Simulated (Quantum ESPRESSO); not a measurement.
# LiTaO3 (R3c): modes at Γ and the response to a field

Aim: the zone-centre modes of LiTaO3 (R3c).

Main program and level: Quantum ESPRESSO 7.5; DFT LDA, scalar-relativistic, plane waves, PseudoDojo norm-conserving pseudopotentials.

## Step 1: The structure

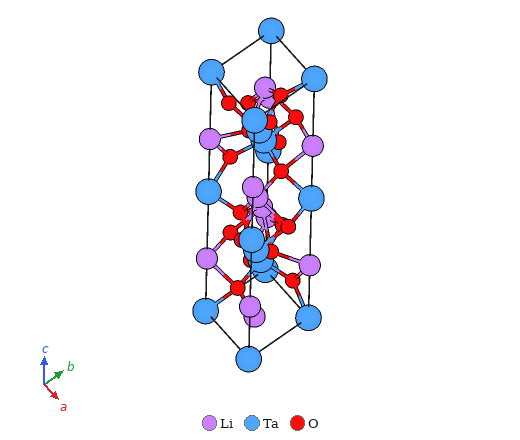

The starting structure, seen slightly off an axis (lithium purple, tantalum blue, oxygen red). This picture shows the conventional cell, with its axes. Bonds to atoms that aren't drawn are left out. Some periodic images of atoms are drawn too.

Structure file:

```cif
data_structure
_symmetry_space_group_name_H-M 'R3c:H'
_symmetry_Int_Tables_number 161
_cell_length_a 5.1540
_cell_length_b 5.1540
_cell_length_c 13.7830
_cell_angle_alpha 90.000
_cell_angle_beta 90.000
_cell_angle_gamma 120.000
_cell_volume 317.08
loop_
_atom_site_label
_atom_site_type_symbol
_atom_site_symmetry_multiplicity
_atom_site_Wyckoff_symbol
_atom_site_fract_x
_atom_site_fract_y
_atom_site_fract_z
_atom_site_occupancy
Li1 Li 6 a 0.66667 0.33333 0.05253 1
Ta1 Ta 6 a 0.66667 0.33333 0.33243 1
O1 O 18 b 0.01004 0.38280 0.26353 1
```

## Step 2: A probe with smearing

Before anything dear is run, a loose run with smearing shows whether this is a metal and how far the cell is from rest.

File probe.in:

```
 &control
    calculation='scf',
    prefix='x',
    outdir='./tmp',
    pseudo_dir='./pseudo',
    tprnfor=.true.,
    tstress=.true.,
    verbosity='high',
 /
 &system
    ibrav=0,
    nat=10,
    ntyp=3,
    ecutwfc=84.0,
    occupations='smearing',
    smearing='gaussian',
    degauss=0.01,
 /
 &electrons
    conv_thr=1.0d-07,
    mixing_beta=0.7,
    electron_maxstep=100,
 /
ATOMIC_SPECIES
 Li      6.9400  Li.upf
 Ta    180.9479  Ta.upf
 O      15.9990  O.upf
CELL_PARAMETERS angstrom
     2.577000000    1.487831644    4.594333333
    -2.577000000    1.487831644    4.594333333
     0.000000000   -2.975663287    4.594333333
ATOMIC_POSITIONS crystal
 Li     0.280800000   0.280800000   0.280800000
 Li     0.780800000   0.780800000   0.780800000
 Ta     0.000900000   0.000900000   0.000900000
 Ta     0.500900000   0.500900000   0.500900000
 O      0.119270000   0.363700000   0.726430000
 O      0.726430000   0.119270000   0.363700000
 O      0.363700000   0.726430000   0.119270000
 O      0.226430000   0.863700000   0.619270000
 O      0.863700000   0.619270000   0.226430000
 O      0.619270000   0.226430000   0.863700000
K_POINTS automatic
 6 6 6 0 0 0
```

Started as:

```console
$ OMP_NUM_THREADS=1 mpirun -n 4 pw.x -nk 4 -in probe.in > probe.out
```

The log of the run:

```text
[banners, grids, parts of the stress and lines that vanish by symmetry left out]
Program PWSCF v.7.5
     Message from routine setup:
     using ibrav=0 with symmetry is DISCOURAGED, use correct ibrav instead
[...]
kinetic-energy cutoff     =      84.0000  Ry
     charge density cutoff     =     336.0000  Ry
     scf convergence threshold =      1.0E-07
[...]
Exchange-correlation= SLA  PW   NOGX NOGC
                           (   1   4   0   0   0   0   0)
[...]
6 Sym. Ops. (no inversion) found ( 3 have fractional translation)
[...]
(     0          1          0      )
                  (     0          0          1      )
[...]
(  0.0000000  1.0000000  0.0000000 )
                  ( -0.0000000 -0.0000000  1.0000000 )
[...]
(     0          0          1      )
[...]
convergence has been achieved in  10 iterations
[...]
atom    1 type  1   force =     0.00000000   -0.00000000    0.00234432
     atom    2 type  1   force =     0.00000000   -0.00000000    0.00234432
     atom    3 type  2   force =    -0.00000000    0.00000000   -0.00392227
     atom    4 type  2   force =     0.00000000   -0.00000000   -0.00392227
     atom    5 type  3   force =     0.00800252   -0.00367386    0.00052599
     atom    6 type  3   force =    -0.00081961    0.00876732    0.00052599
     atom    7 type  3   force =    -0.00718292   -0.00509346    0.00052599
     atom    8 type  3   force =     0.00718292   -0.00509346    0.00052599
     atom    9 type  3   force =    -0.00800252   -0.00367386    0.00052599
     atom   10 type  3   force =     0.00081961    0.00876732    0.00052599
[...]
Total force =     0.022553     Total SCF correction =     0.000057
[...]
total   stress  (Ry/bohr**3)                   (kbar)     P=      -84.11
[...]
XML data file, charge density, pseudopotentials, collected wavefunctions

   JOB DONE.

[key lines of the parts left out:]
!    total energy              =    -488.33369977 Ry
the Fermi energy is    10.0882 ev
```

Elapsed: 66 s, on 4 MPI ranks of Arm Neoverse V1, shared host.

Read from the output:

```yaml
volume_per_atom: 10.57 Å³
pressure: -8.410 GPa
gap_on_the_k_mesh: 3.796 eV
```

A gap of 3.8 eV opens on this mesh, so the crystal is taken as an insulator; the start stands at -8.4 GPa.

## Step 3: Relaxation

The relaxation runs at a cutoff a fifth above that of the response, since stress converges more slowly with the basis than frequencies do. Forces and stress are brought to rest with tight thresholds.

relax.in, as its differences from probe.in of step 2:

```diff
@@ -1,3 +1,3 @@
  &control
-    calculation='scf',
+    calculation='vc-relax',
     prefix='x',
@@ -7,3 +7,5 @@
     tstress=.true.,
-    verbosity='high',
+    forc_conv_thr=2.0d-05,
+    etot_conv_thr=1.0d-07,
+    nstep=40,
  /
@@ -13,11 +15,15 @@
     ntyp=3,
-    ecutwfc=84.0,
-    occupations='smearing',
-    smearing='gaussian',
-    degauss=0.01,
+    ecutwfc=101,
+    occupations='fixed',
+    nbnd=36,
  /
  &electrons
-    conv_thr=1.0d-07,
+    conv_thr=1.0d-11,
     mixing_beta=0.7,
     electron_maxstep=100,
+ /
+ &ions
+ /
+ &cell
+    press_conv_thr=0.2,
  /
@@ -43,2 +49,2 @@
 K_POINTS automatic
- 6 6 6 0 0 0
+ 3 3 3 0 0 0
```

Started as:

```console
$ OMP_NUM_THREADS=1 mpirun -n 4 pw.x -nk 4 -in relax.in > relax.out
```

The log of the run:

```text
[banners, grids, parts of the stress and lines that vanish by symmetry left out]
[banner, memory and clock lines left out]
Program PWSCF v.7.5

[...]
kinetic-energy cutoff     =     101.0000  Ry
     charge density cutoff     =     404.0000  Ry
     scf convergence threshold =      1.0E-11
[...]
energy convergence thresh.=      1.0E-07
     force convergence thresh. =      2.0E-05
     press convergence thresh. =      2.0E-01
     Exchange-correlation= SLA  PW   NOGX NOGC
                           (   1   4   0   0   0   0   0)
[...]
6 Sym. Ops. (no inversion) found ( 3 have fractional translation)
[...]
number of k points=     6
[...]
End of self-consistent calculation
[...]
highest occupied, lowest unoccupied level (ev):     7.1782   10.9926
!    total energy              =    -488.33353118 Ry
[...]
convergence has been achieved in  18 iterations
[...]
atom    1 type  1   force =     0.00000000   -0.00000000    0.00235114
     atom    2 type  1   force =     0.00000000   -0.00000000    0.00235114
     atom    3 type  2   force =     0.00000000    0.00000000   -0.00297334
     atom    4 type  2   force =     0.00000000    0.00000000   -0.00297334
     atom    5 type  3   force =     0.00799969   -0.00375388    0.00020740
     atom    6 type  3   force =    -0.00074889    0.00880488    0.00020740
     atom    7 type  3   force =    -0.00725080   -0.00505099    0.00020740
     atom    8 type  3   force =     0.00725080   -0.00505099    0.00020740
     atom    9 type  3   force =    -0.00799969   -0.00375388    0.00020740
     atom   10 type  3   force =     0.00074889    0.00880488    0.00020740
     Total force =     0.022305     Total SCF correction =     0.000000
[...]
total   stress  (Ry/bohr**3)                   (kbar)     P=      -83.83
[...]
number of bfgs steps    =   0
[...]
CELL_PARAMETERS (angstrom)
[...]
ATOMIC_POSITIONS (crystal)
Li               0.2808902685        0.2808902685        0.2808902685
Li               0.7808902685        0.7808902685        0.7808902685
Ta               0.0007858432        0.0007858432        0.0007858432
Ta               0.5007858432        0.5007858432        0.5007858432
[...]
New effective cutoffs (rho, wfc):  415.79  104.00
[...]
End of self-consistent calculation
[...]
highest occupied, lowest unoccupied level (ev):     7.7363   11.7368
!    total energy              =    -488.34023741 Ry
[...]
convergence has been achieved in  10 iterations
[...]
atom    1 type  1   force =    -0.00000000   -0.00000000    0.00258588
     atom    2 type  1   force =    -0.00000000   -0.00000000    0.00258588
     atom    3 type  2   force =     0.00000000    0.00000000   -0.01412833
     atom    4 type  2   force =    -0.00000000    0.00000000   -0.01412833
[...]
Total force =     0.041000     Total SCF correction =     0.000001
[...]
total   stress  (Ry/bohr**3)                   (kbar)     P=       22.01
[...]
number of bfgs steps    =   1
[...]
CELL_PARAMETERS (angstrom)
[...]
ATOMIC_POSITIONS (crystal)
[...]
New effective cutoffs (rho, wfc):  413.90  103.49
[...]
End of self-consistent calculation
[...]
highest occupied, lowest unoccupied level (ev):     7.6512   11.5722
!    total energy              =    -488.34143169 Ry
[...]
convergence has been achieved in   9 iterations
[...]
convergence has been achieved in   9 iterations
[...]
Total force =     0.001496     Total SCF correction =     0.000000
[...]
total   stress  (Ry/bohr**3)                   (kbar)     P=       -0.02
[...]
number of bfgs steps    =  14
[...]
highest occupied, lowest unoccupied level (ev):     7.8158   11.7461
!    total energy              =    -488.34266042 Ry
[...]
convergence has been achieved in   7 iterations
[...]
Total force =     0.001148     Total SCF correction =     0.000001
[...]
total   stress  (Ry/bohr**3)                   (kbar)     P=        0.18
[...]
number of bfgs steps    =  15
[...]
highest occupied, lowest unoccupied level (ev):     7.8142   11.7422
!    total energy              =    -488.34266272 Ry
[...]
convergence has been achieved in   6 iterations
[...]
Total force =     0.000610     Total SCF correction =     0.000003
[...]
total   stress  (Ry/bohr**3)                   (kbar)     P=        0.22
[...]
number of bfgs steps    =  16
[...]
highest occupied, lowest unoccupied level (ev):     7.8117   11.7379
!    total energy              =    -488.34266361 Ry
[...]
convergence has been achieved in   6 iterations
[...]
number of bfgs steps    =  17
[...]
highest occupied, lowest unoccupied level (ev):     7.8101   11.7352
!    total energy              =    -488.34266393 Ry
[...]
convergence has been achieved in   6 iterations
[...]
number of bfgs steps    =  18
[...]
New effective cutoffs (rho, wfc):  418.98  104.79
[...]
highest occupied, lowest unoccupied level (ev):     7.8096   11.7343
!    total energy              =    -488.34266403 Ry
[...]
convergence has been achieved in   6 iterations
[...]
number of bfgs steps    =  19
[...]
CELL_PARAMETERS (angstrom)
[...]
ATOMIC_POSITIONS (crystal)
[...]
New effective cutoffs (rho, wfc):  418.99  104.80
[...]
End of self-consistent calculation
[...]
highest occupied, lowest unoccupied level (ev):     7.8097   11.7342
!    total energy              =    -488.34266405 Ry
[...]
convergence has been achieved in   6 iterations
[...]
Total force =     0.000044     Total SCF correction =     0.000000
[...]
total   stress  (Ry/bohr**3)                   (kbar)     P=       -0.02
[...]
bfgs converged in  21 scf cycles and  20 bfgs steps
[...]
End of BFGS Geometry Optimization
     Final enthalpy           =    -488.3426640535 Ry
     File ./tmp/x.bfgs deleted, as requested
[...]
CELL_PARAMETERS (angstrom)
[...]
ATOMIC_POSITIONS (crystal)
[...]
O                0.8695642883        0.6141180884        0.2243187257
O                0.6141180884        0.2243187257        0.8695642883
[...]
Final scf calculation at the relaxed structure.
[...]
kinetic-energy cutoff     =     101.0000  Ry
     charge density cutoff     =     404.0000  Ry
     scf convergence threshold =      1.0E-13
[...]
press convergence thresh. =      2.0E-01
     Exchange-correlation= SLA  PW   NOGX NOGC
                           (   1   4   0   0   0   0   0)
[...]
6 Sym. Ops. (no inversion) found ( 3 have fractional translation)
[...]
number of k points=     6
[...]
End of self-consistent calculation
[...]
highest occupied, lowest unoccupied level (ev):     7.8097   11.7342
!    total energy              =    -488.34264174 Ry
[...]
convergence has been achieved in  18 iterations
[...]
atom    9 type  3   force =     0.00000114    0.00001394    0.00000548
     atom   10 type  3   force =     0.00001150   -0.00000796    0.00000548
     Total force =     0.000044     Total SCF correction =     0.000000
[...]
total   stress  (Ry/bohr**3)                   (kbar)     P=       -0.03
[...]
XML data file, charge density, pseudopotentials, collected wavefunctions
```

Elapsed: 9.7 min, on 4 MPI ranks; 39 min of CPU time.

Step by step:

```tsv
step	energy less that of the first step (eV)	largest force (eV/Å)	pressure (GPa)	volume (Å³)
1	0.0000	0.2273	-8.38	105.69
2	-0.0912	0.3738	2.20	101.24
3	-0.1075	0.1715	-0.24	101.91
4	-0.1130	0.0924	-0.49	101.73
5	-0.1168	0.0974	-0.26	101.32
6	-0.1191	0.0942	-0.07	101.01
7	-0.1217	0.0830	0.08	100.66
8	-0.1229	0.0463	0.08	100.54
9	-0.1232	0.0288	0.03	100.58
10	-0.1234	0.0289	-0.01	100.62
11	-0.1236	0.0283	-0.03	100.63
12	-0.1237	0.0267	-0.04	100.63
13	-0.1239	0.0233	-0.04	100.62
14	-0.1241	0.0217	-0.02	100.58
15	-0.1242	0.0162	0.00	100.56
16	-0.1242	0.0106	0.02	100.55
17	-0.1242	0.0062	0.02	100.55
18	-0.1243	0.0019	0.01	100.57
19	-0.1243	0.0009	0.00	100.58
20	-0.1243	0.0009	0.00	100.59
21	-0.1243	0.0005	0.00	100.59
22	-0.1240	0.0005	0.00	100.59
```

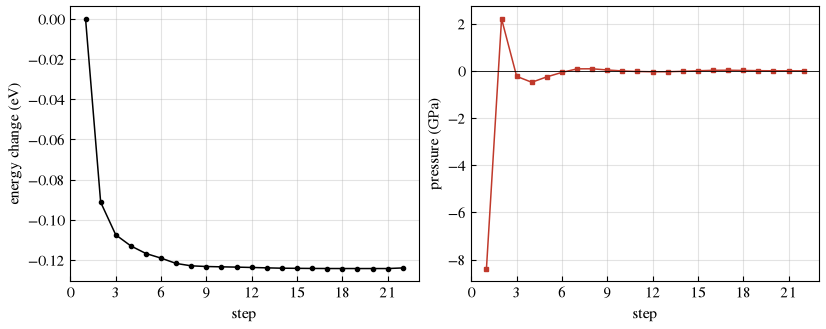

Energy and pressure along the relaxation.

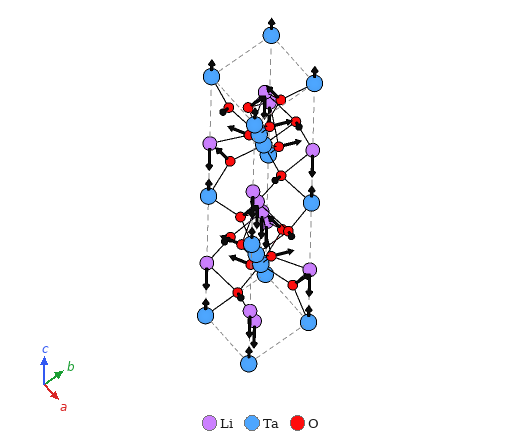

Displacements in the relaxation, exaggerated, measured against the changing cell; the longest in the cell stands for 0.04 Å. Bonds to atoms that aren't drawn are left out. Some periodic images of atoms are drawn too.

```tsv
conventional cell, symmetrised	before	after	change
a (Å)	5.154	5.059	-1.8 %
b (Å)	5.154	5.059	-1.8 %
c (Å)	13.783	13.612	-1.2 %
volume (Å³/atom)	10.57	10.06	-4.8 %
```

The atoms that moved most (Å, as changes of fractional coordinates times the final cell):

```tsv
atom	dx	dy	dz	length
Li1	0.000	0.000	0.039	0.039
Li2	0.000	0.000	0.039	0.039
O5	-0.028	0.007	-0.006	0.029
O9	0.028	0.007	-0.006	0.029
O7	0.020	0.021	-0.006	0.029
O8	-0.020	0.021	-0.006	0.029
O6	0.008	-0.028	-0.006	0.029
O10	-0.008	-0.028	-0.006	0.029
```

The last row of the table of steps is pw.x's closing run on a basis chosen anew for the final cell, so its energy can jump.

This step gave:

```yaml
volume_per_atom: 10.06 Å³
pressure: -0.003333 GPa
gap_on_the_k_mesh: 3.924 eV
```

The volume changes by -4.8 % from the cell with which this run began.

## Step 4: Self-consistent run for the response

Perturbation theory inherits every error of the wavefunctions, so the threshold is set near the limit of the arithmetic. With a gap, occupations are fixed, which also allows the response to an electric field.

File scf.in:

```
 &control
    calculation='scf',
    prefix='x',
    outdir='./tmp',
    pseudo_dir='./pseudo',
    tprnfor=.true.,
    tstress=.true.,
 /
 &system
    ibrav=0,
    nat=10,
    ntyp=3,
    ecutwfc=84.0,
    occupations='fixed',
    nbnd=36,
 /
 &electrons
    conv_thr=1.0d-12,
    mixing_beta=0.7,
    electron_maxstep=100,
 /
ATOMIC_SPECIES
 Li      6.9400  Li.upf
 Ta    180.9479  Ta.upf
 O      15.9990  O.upf
CELL_PARAMETERS angstrom
     2.529719383    1.460534167    4.537339894
    -2.529719383    1.460534167    4.537339894
     0.000000000   -2.921068334    4.537339894
ATOMIC_POSITIONS crystal
 Li     0.283667008   0.283667008   0.283667008
 Li     0.783667008   0.783667008   0.783667008
 Ta    -0.000568110  -0.000568110  -0.000568110
 Ta     0.499431890   0.499431890   0.499431890
 O      0.114118088   0.369564288   0.724318726
 O      0.724318726   0.114118088   0.369564288
 O      0.369564288   0.724318726   0.114118088
 O      0.224318726   0.869564288   0.614118088
 O      0.869564288   0.614118088   0.224318726
 O      0.614118088   0.224318726   0.869564288
K_POINTS automatic
 3 3 3 0 0 0
```

Started as:

```console
$ OMP_NUM_THREADS=1 mpirun -n 4 pw.x -nk 4 -in scf.in > scf.out
```

The log of the run:

```text
[banners, grids, parts of the stress and lines that vanish by symmetry left out]
[banner, memory and clock lines left out]
Program PWSCF v.7.5

[...]
kinetic-energy cutoff     =      84.0000  Ry
     charge density cutoff     =     336.0000  Ry
     scf convergence threshold =      1.0E-12
[...]
Exchange-correlation= SLA  PW   NOGX NOGC
                           (   1   4   0   0   0   0   0)
[...]
6 Sym. Ops. (no inversion) found ( 3 have fractional translation)
[...]
number of k points=     6
[...]
End of self-consistent calculation
[...]
highest occupied, lowest unoccupied level (ev):     7.8097   11.7342
!    total energy              =    -488.34244553 Ry
[...]
convergence has been achieved in  22 iterations
[...]
atom    1 type  1   force =     0.00000000    0.00000000    0.00000117
     atom    2 type  1   force =     0.00000000   -0.00000000    0.00000117
     atom    3 type  2   force =    -0.00000000   -0.00000000   -0.00002060
     atom    4 type  2   force =     0.00000000    0.00000000   -0.00002060
     atom    5 type  3   force =    -0.00000893    0.00001727    0.00000648
     atom    6 type  3   force =    -0.00001049   -0.00001636    0.00000648
     atom    7 type  3   force =     0.00001942   -0.00000090    0.00000648
     atom    8 type  3   force =    -0.00001942   -0.00000090    0.00000648
     atom    9 type  3   force =     0.00000893    0.00001727    0.00000648
     atom   10 type  3   force =     0.00001049   -0.00001636    0.00000648
     Total force =     0.000058     Total SCF correction =     0.000000
[...]
total   stress  (Ry/bohr**3)                   (kbar)     P=       -0.36
[...]
XML data file, charge density, pseudopotentials, collected wavefunctions
```

Wall time 35 s (4 MPI ranks); 2.3 min of CPU time.

Read from the output:

| Property | Result |
| --- | --- |
| pressure | -0.03633 GPa |

The cell stands at -0.036 GPa, close enough for phonons.

[end of part 1 of 3]

[Host names and launcher messages were left out of these logs when they were recorded.]

[Logs are printed without paths, hosts, clocks, repeated set-up lines and the standing remarks that a program may print on its own settings, such as how far it seeks lower states.]

[Hosts, paths, dates, database ids (printed as entryN), source tags and the programs' standing remarks are cut or masked in the printed files.]
